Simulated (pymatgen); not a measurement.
# BaAl₉Fe₂ seen with X-rays and with neutrons

BaAl₉Fe₂ in the hexagonal space group P6/mmm, with a = 7.941 Å and c = 3.950 Å (computed by DFT). Both patterns were computed from this one structure by kinematic theory, for Cu Kα radiation (1.5418 Å) and neutrons of 1 Å (nuclear scattering alone). The axis d doesn’t depend on the wavelength, so lines of the same planes stand at the same place.

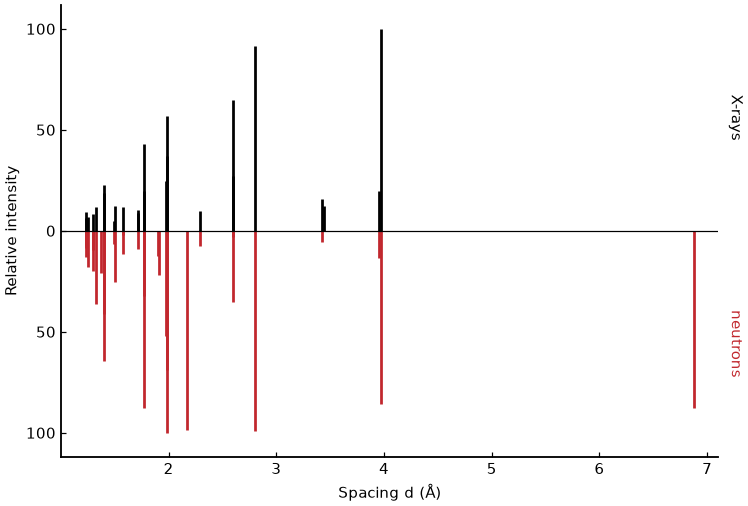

In the range that both cover, (110) (d = 3.971 Å) is the strongest line with X-rays and (301) (d = 1.983 Å) with neutrons. (221) goes from 43 % with X-rays to 88 % with neutrons. (201) goes from 65 % with X-rays to 35 % with neutrons. X-rays scatter from electrons, so Ba with 56 of them outweighs Al with 13, and the atoms' scattering falls off towards small d. Neutrons scatter from nuclei, without such a fall-off, and with scattering lengths that have nothing to do with the number of electrons: 5.1 fm for Ba, 9.4 fm for Fe and 3.4 fm for Al. The X-ray pattern was computed with the atoms at rest, the neutron pattern with B factors of 0.6 to 0.9 Å². Both patterns are scaled to their strongest line in the range shown, and some weak lines are left out.

Wall times of the underlying runs (pymatgen, BaAl9Fe2), all on 1 thread of AMD EPYC 9R45 (Zen 5), shared host:

| run | wall time |
| --- | --- |
| X-ray powder pattern | 1 s |
| neutron powder pattern | 1 s |
